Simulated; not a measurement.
**CH$_{4}$AlNSZn: molecular dynamics (part 1 of 2)**

System: CH$_{4}$AlNSZn.
Method: RKS BLYP-d3bjatm/6-31G*.

The geometry comes from this level: PBE0-D4/def2-TZVP. Figures and captions count atoms from 1; the log counts them from 0 in places.

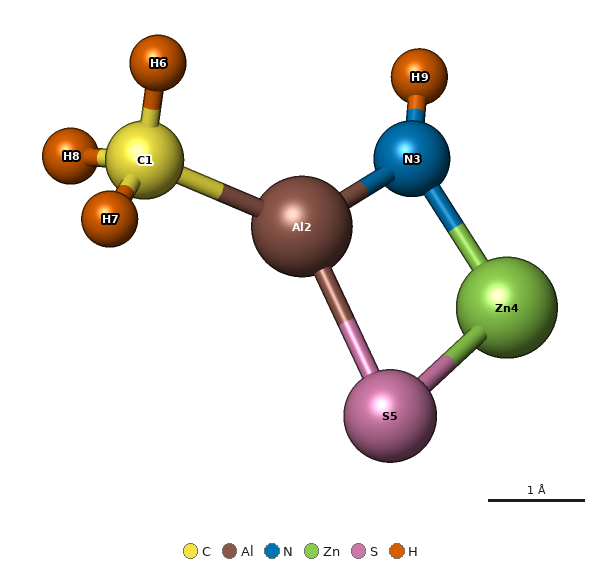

The input geometry (ball-and-stick view, seen at a tilt; atoms are numbered from 1 in the order of the input). Sticks mark near contacts.

Input file:
```yaml
crystal:
  periodic: [false, false, false]
  atoms:
    - {symbol: C, position_ang: [-0.993022, -0.298028, -1.284599]}
    - {symbol: Al, position_ang: [0.370654, 0.075734, 0.049278]}
    - {symbol: N, position_ang: [0.268164, 0.178381, 1.836146]}
    - {symbol: Zn, position_ang: [2.090914, 0.567181, 1.839131]}
    - {symbol: S, position_ang: [2.534258, 0.510985, -0.326503]}
    - {symbol: H, position_ang: [-1.569085, -1.187203, -1.014668]}
    - {symbol: H, position_ang: [-0.555243, -0.457167, -2.271956]}
    - {symbol: H, position_ang: [-1.696079, 0.536806, -1.357310]}
    - {symbol: H, position_ang: [-0.450572, 0.073311, 2.530481]}
basis:
  gaussian: {orbitals: "6-31G*"}
hamiltonian: {xc: {name: BLYP}, dispersion: d3bjatm}
md: {timestep: 0.5 fs, n_steps: 30, ensemble: nvt_langevin, temperature: 1000, initial_velocities: maxwell_boltzmann, friction: 0.01, seed: 312}
```

Machine: 4 threads of AMD EPYC, 23 GiB of memory available, shared host.

Launched with:
```bash
dft run in.yaml --threads 4 --pin off --events-out ev --progress --plain --max-ram 10444MiB
```

Log:
```
Functional definition: BLYP
  name "BLYP"
  cite "Becke, Phys. Rev. A 38, 3098 (1988) doi:10.1103/PhysRevA.38.3098"
  cite "Lee, Yang & Parr, Phys. Rev. B 37, 785 (1988) doi:10.1103/PhysRevB.37.785"
  parameter beta = 0.0042
  parameter a = 0.04918
  parameter b = 0.132
  parameter c = 0.2533
  parameter d = 0.349
  exchange = b88_x(beta = beta)
  correlation = lyp_c(a = a, b = b, c = c, d = d)
1319 factors; their error is unknown
mean field evaluation 1: about -68412.6638 eV, gradient 1.1e2 eV
mean field evaluation 2: about -68275.0253 eV, gradient 2.1e2 eV
mean field evaluation 4: about -68434.8450 eV, gradient 2.9e1 eV
mean field evaluation 8: about -68437.6532 eV, gradient 1.1e0 eV
mean field evaluation 16: about -68437.6135 eV, gradient 2.7e-3 eV
mean field -68437.61353093 eV, -2515.0359085811 hartree, gradient 5.1e-5 eV, S^2 0.000000; 0 other end points of the search recorded, 0 dependent functions left out
the calculation of the forces begins
reference -68437.61387974 eV, -2515.0359213998 hartree; 38, 38 occupied and 74, 74 virtual orbitals, 1319 factors
md step     0: t =     0.00 fs  T =   888.9 K  F+E_penalty+E_count = -68438.13771289 eV  E_kin = 1.034080 eV  (30 SCF iters)
these checks for a lower state are left out or cut short: starts, cluster_reference, orbital_swaps, neighbouring_geometries, increment
1319 factors; their error is unknown
mean field -68437.60619796 eV, -2515.0356390996 hartree, gradient 2.1e-5 eV, S^2 0.000000; 0 other end points of the search recorded, 0 dependent functions left out
the calculation of the forces begins
reference -68437.60654665 eV, -2515.0356519135 hartree; 38, 38 occupied and 74, 74 virtual orbitals, 1319 factors
md step     1: t =     0.50 fs  T =   863.1 K  F+E_penalty+E_count = -68438.12990217 eV  E_kin = 1.004063 eV  (33 SCF iters, 3 dispersion substeps)
[... from here on the SCF iterations and repeated set-up lines of each step are left out, up to the last step ...]
md step     2: t =     1.00 fs  T =   872.6 K  F+E_penalty+E_count = -68438.06293439 eV  E_kin = 1.015135 eV  (32 SCF iters, 3 dispersion substeps)
md step     3: t =     1.50 fs  T =   757.5 K  F+E_penalty+E_count = -68437.95937615 eV  E_kin = 0.881243 eV  (32 SCF iters, 3 dispersion substeps)
md step     4: t =     2.00 fs  T =   701.4 K  F+E_penalty+E_count = -68437.84540056 eV  E_kin = 0.815983 eV  (33 SCF iters, 3 dispersion substeps)
md step     5: t =     2.50 fs  T =   610.2 K  F+E_penalty+E_count = -68437.74863133 eV  E_kin = 0.709871 eV  (33 SCF iters, 3 dispersion substeps)
md step     6: t =     3.00 fs  T =   556.5 K  F+E_penalty+E_count = -68437.68723756 eV  E_kin = 0.647428 eV  (34 SCF iters, 3 dispersion substeps)
md step     7: t =     3.50 fs  T =   533.9 K  F+E_penalty+E_count = -68437.66447337 eV  E_kin = 0.621135 eV  (33 SCF iters, 3 dispersion substeps)
md step     8: t =     4.00 fs  T =   551.1 K  F+E_penalty+E_count = -68437.68078116 eV  E_kin = 0.641066 eV  (33 SCF iters, 3 dispersion substeps)
md step     9: t =     4.50 fs  T =   593.2 K  F+E_penalty+E_count = -68437.72205767 eV  E_kin = 0.690043 eV  (34 SCF iters, 3 dispersion substeps)
md step    10: t =     5.00 fs  T =   580.3 K  F+E_penalty+E_count = -68437.76883045 eV  E_kin = 0.675062 eV  (33 SCF iters, 3 dispersion substeps)
md step    11: t =     5.50 fs  T =   615.9 K  F+E_penalty+E_count = -68437.79856650 eV  E_kin = 0.716451 eV  (33 SCF iters, 3 dispersion substeps)
md step    12: t =     6.00 fs  T =   602.9 K  F+E_penalty+E_count = -68437.78370207 eV  E_kin = 0.701373 eV  (33 SCF iters, 3 dispersion substeps)
md step    13: t =     6.50 fs  T =   509.4 K  F+E_penalty+E_count = -68437.70791188 eV  E_kin = 0.592585 eV  (33 SCF iters, 3 dispersion substeps)
md step    14: t =     7.00 fs  T =   411.7 K  F+E_penalty+E_count = -68437.58422283 eV  E_kin = 0.478900 eV  (32 SCF iters, 3 dispersion substeps)
md step    15: t =     7.50 fs  T =   331.5 K  F+E_penalty+E_count = -68437.47011981 eV  E_kin = 0.385596 eV  (32 SCF iters, 3 dispersion substeps)
md step    16: t =     8.00 fs  T =   345.3 K  F+E_penalty+E_count = -68437.43510958 eV  E_kin = 0.401651 eV  (32 SCF iters, 3 dispersion substeps)
md step    17: t =     8.50 fs  T =   412.1 K  F+E_penalty+E_count = -68437.48623163 eV  E_kin = 0.479355 eV  (31 SCF iters, 3 dispersion substeps)
md step    18: t =     9.00 fs  T =   521.4 K  F+E_penalty+E_count = -68437.57992273 eV  E_kin = 0.606600 eV  (32 SCF iters, 3 dispersion substeps)
md step    19: t =     9.50 fs  T =   632.1 K  F+E_penalty+E_count = -68437.65493265 eV  E_kin = 0.735326 eV  (32 SCF iters, 3 dispersion substeps)
md step    20: t =    10.00 fs  T =   667.9 K  F+E_penalty+E_count = -68437.67725090 eV  E_kin = 0.777008 eV  (33 SCF iters, 3 dispersion substeps)
md step    21: t =    10.50 fs  T =   617.3 K  F+E_penalty+E_count = -68437.65212288 eV  E_kin = 0.718159 eV  (34 SCF iters, 3 dispersion substeps)
md step    22: t =    11.00 fs  T =   568.0 K  F+E_penalty+E_count = -68437.60471622 eV  E_kin = 0.660754 eV  (33 SCF iters, 3 dispersion substeps)
md step    23: t =    11.50 fs  T =   541.7 K  F+E_penalty+E_count = -68437.54960214 eV  E_kin = 0.630193 eV  (34 SCF iters, 3 dispersion substeps)
md step    24: t =    12.00 fs  T =   581.3 K  F+E_penalty+E_count = -68437.48956169 eV  E_kin = 0.676205 eV  (33 SCF iters, 3 dispersion substeps)
md step    25: t =    12.50 fs  T =   575.7 K  F+E_penalty+E_count = -68437.43547070 eV  E_kin = 0.669680 eV  (34 SCF iters, 3 dispersion substeps)
md step    26: t =    13.00 fs  T =   529.7 K  F+E_penalty+E_count = -68437.39392734 eV  E_kin = 0.616264 eV  (34 SCF iters, 3 dispersion substeps)
md step    27: t =    13.50 fs  T =   492.4 K  F+E_penalty+E_count = -68437.36522861 eV  E_kin = 0.572799 eV  (34 SCF iters, 3 dispersion substeps)
md step    28: t =    14.00 fs  T =   469.0 K  F+E_penalty+E_count = -68437.35155153 eV  E_kin = 0.545562 eV  (33 SCF iters, 3 dispersion substeps)
md step    29: t =    14.50 fs  T =   503.5 K  F+E_penalty+E_count = -68437.35546681 eV  E_kin = 0.585763 eV  (33 SCF iters, 3 dispersion substeps)
these checks for a lower state are left out or cut short: starts, cluster_reference, orbital_swaps, neighbouring_geometries, increment
1319 factors; their error is unknown
mean field -68436.84035739 eV, -2515.0074949775 hartree, gradient 2.1e-5 eV, S^2 0.000000; 0 other end points of the search recorded, 0 dependent functions left out
the calculation of the forces begins
reference -68436.84071113 eV, -2515.0075079773 hartree; 38, 38 occupied and 74, 74 virtual orbitals, 1319 factors
1319 factors; their error is unknown
mean field evaluation 256: about -68412.3905 eV, gradient 1.1e2 eV
mean field -68436.84035739 eV, -2515.0074949775 hartree, gradient 2.2e-5 eV, S^2 0.000000; 1 other end points of the search recorded, 0 dependent functions left out
the calculation of the forces begins
reference -68436.84071113 eV, -2515.0075079773 hartree; 38, 38 occupied and 74, 74 virtual orbitals, 1319 factors
md step    30: t =    15.00 fs  T =   493.9 K  F+E_penalty+E_count = -68437.37249148 eV  E_kin = 0.574532 eV  (32 SCF iters, 3 dispersion substeps)
```

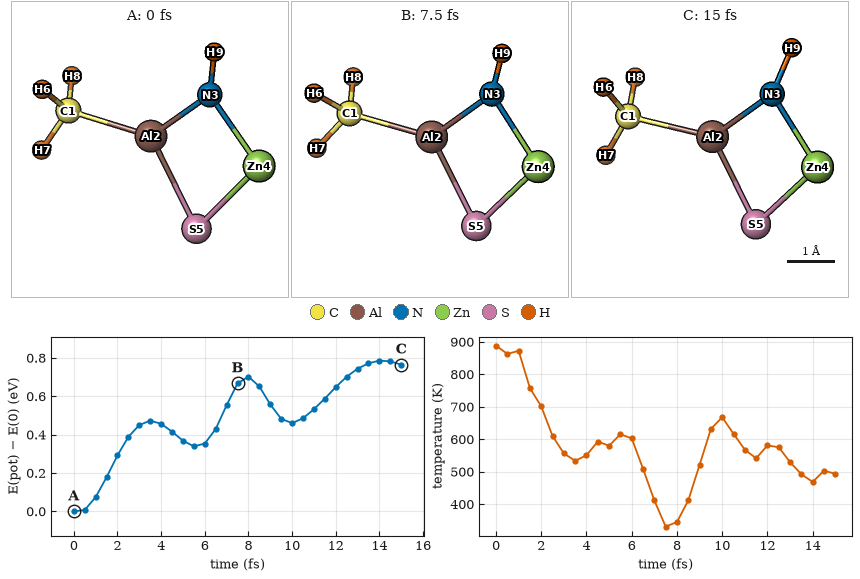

Frames of the molecular dynamics (ball-and-stick, seen at a tilt) above the curves, on which the letters mark them. The trajectory kept here has 31 frames over 15 fs. The temperature starts at 889 K, ranges from 331 to 889 K and averages 518 K over the second half. The potential energy ends 0.765 eV above its first value. After an unweighted best fit of the last frame on the first, the root-mean-square displacement is 0.18 Å, and H9 has moved furthest (0.31 Å).

```
Total energy: -68437.37284522 eV, -2515.0270635445 hartree
Atom 0 at    -0.895233    -0.376775    -1.259474 Å, force    -1.906884     1.281528    -0.666471 eV/Å
Atom 1 at     0.381413     0.173228     0.040894 Å, force    -1.040015    -0.426694     1.628905 eV/Å
Atom 2 at     0.288127     0.199788     1.905968 Å, force    -1.363097     0.852280     1.501272 eV/Å
Atom 3 at     2.105504     0.521246     1.822424 Å, force    -0.268040     0.082596     1.038447 eV/Å
Atom 4 at     2.442270     0.501345    -0.273308 Å, force     2.505490     0.291905    -1.902341 eV/Å
Atom 5 at    -1.616369    -1.201807    -0.903179 Å, force     1.391937     0.379408    -1.162034 eV/Å
Atom 6 at    -0.455778    -0.260569    -2.323870 Å, force    -0.892019    -1.115102     1.314715 eV/Å
Atom 7 at    -1.635223     0.499638    -1.210068 Å, force     0.587200    -0.456295    -0.158365 eV/Å
Atom 8 at    -0.375551     0.570544     2.673479 Å, force     0.985429    -0.889625    -1.594128 eV/Å
Dipole moment:    -0.227408     0.177200     0.438063 e Å
```

Trajectory as extended XYZ (Å, eV, eV/Å), 22 of the 31 frames kept, from step=0 to step=30:
```
9
Properties=species:S:1:pos:R:3:forces:R:3 step=0 time_fs=0.0 energy=-68438.13771 temperature=888.9
C    -0.9930   -0.2980   -1.2846   -0.0195  -0.0013  -0.0075
Al    0.3707    0.0757    0.0493    0.1165   0.0068  -0.1896
N     0.2682    0.1784    1.8361    0.5137   0.1277   0.2570
Zn    2.0909    0.5672    1.8391   -0.3643  -0.0771  -0.0124
S     2.5343    0.5110   -0.3265    0.4646   0.0797  -0.2854
H    -1.5691   -1.1872   -1.0147   -0.1675  -0.2725   0.0798
H    -0.5552   -0.4572   -2.2720    0.1308  -0.0514  -0.2935
H    -1.6961    0.5368   -1.3573   -0.2066   0.2562  -0.0251
H    -0.4506    0.0733    2.5305   -0.4676  -0.0681   0.4768
9
Properties=species:S:1:pos:R:3:forces:R:3 step=1 time_fs=0.5 energy=-68438.12990 temperature=863.1
C    -0.9874   -0.3006   -1.2817   -0.4319   0.0038  -0.1541
Al    0.3717    0.0803    0.0480    0.0770  -0.0489  -0.1298
N     0.2721    0.1800    1.8366   -0.6247  -0.0115   1.3479
Zn    2.0911    0.5657    1.8378   -0.3090  -0.0559   0.0363
S     2.5301    0.5106   -0.3244    0.5456   0.0916  -0.3548
H    -1.5713   -1.1998   -1.0338   -0.0557  -0.0616   0.1393
H    -0.5658   -0.4639   -2.2777    0.1668   0.0501  -0.2367
H    -1.6998    0.5424   -1.3479    0.0177  -0.0311  -0.0201
H    -0.4698    0.0895    2.5629    0.6143   0.0635  -0.6279
9
Properties=species:S:1:pos:R:3:forces:R:3 step=3 time_fs=1.5 energy=-68437.95938 temperature=757.5
C    -0.9766   -0.3054   -1.2760   -1.2349  -0.0676  -0.5172
Al    0.3736    0.0900    0.0452   -0.0169  -0.1523   0.0305
N     0.2784    0.1831    1.8397   -2.0379  -0.0901   2.6992
Zn    2.0913    0.5628    1.8358   -0.2231  -0.0205   0.1349
S     2.5212    0.5096   -0.3201    0.7138   0.1180  -0.4899
H    -1.5767   -1.2258   -1.0738    0.1839   0.3839   0.2883
H    -0.5874   -0.4786   -2.2901    0.2347   0.2651  -0.0737
H    -1.7087    0.5538   -1.3318    0.4369  -0.5647  -0.0170
H    -0.5039    0.1199    2.6226    1.9435   0.1282  -2.0550
9
Properties=species:S:1:pos:R:3:forces:R:3 step=4 time_fs=2.0 energy=-68437.84540 temperature=701.4
C    -0.9716   -0.3074   -1.2734   -1.5388  -0.1360  -0.7017
Al    0.3750    0.0948    0.0441   -0.0765  -0.1991   0.1109
N     0.2809    0.1845    1.8419   -2.4190  -0.0754   3.0513
Zn    2.0915    0.5612    1.8348   -0.1916  -0.0054   0.1872
S     2.5168    0.5090   -0.3179    0.8040   0.1317  -0.5577
H    -1.5782   -1.2363   -1.0926    0.2696   0.5504   0.3856
H    -0.5989   -0.4872   -2.2956    0.2818   0.3686  -0.0014
H    -1.7115    0.5573   -1.3256    0.5761  -0.7417  -0.0183
H    -0.5166    0.1349    2.6466    2.2944   0.1070  -2.4558
9
Properties=species:S:1:pos:R:3:forces:R:3 step=6 time_fs=3.0 energy=-68437.68724 temperature=556.5
C    -0.9607   -0.3097   -1.2680   -1.9295  -0.4467  -1.1573
Al    0.3782    0.1036    0.0413   -0.1675  -0.2765   0.3493
N     0.2846    0.1875    1.8487   -2.7032  -0.0031   3.1974
Zn    2.0922    0.5578    1.8324   -0.1557   0.0188   0.2885
S     2.5083    0.5081   -0.3142    0.9837   0.1576  -0.6890
H    -1.5813   -1.2511   -1.1302    0.4144   0.7915   0.6027
H    -0.6169   -0.5048   -2.3069    0.3539   0.5822   0.2116
H    -1.7093    0.5564   -1.3136    0.6667  -0.8449  -0.0439
H    -0.5255    0.1657    2.6736    2.5371   0.0211  -2.7592
9
Properties=species:S:1:pos:R:3:forces:R:3 step=7 time_fs=3.5 energy=-68437.66447 temperature=533.9
C    -0.9555   -0.3108   -1.2656   -2.0343  -0.6686  -1.4129
Al    0.3794    0.1077    0.0395   -0.1913  -0.3082   0.4972
N     0.2857    0.1889    1.8529   -2.6526   0.0442   3.0573
Zn    2.0927    0.5563    1.8313   -0.1552   0.0263   0.3305
S     2.5043    0.5080   -0.3126    1.0678   0.1694  -0.7505
H    -1.5833   -1.2564   -1.1478    0.4841   0.8760   0.7056
H    -0.6253   -0.5114   -2.3139    0.3829   0.6756   0.3488
H    -1.7049    0.5513   -1.3076    0.6235  -0.7832  -0.0588
H    -0.5197    0.1817    2.6762    2.4752  -0.0315  -2.7173
```

The run behind this (9 atoms in its input) took 48 s (wall time) on 4 threads of AMD EPYC 7B13. The machine was shared, and the program was a development build.
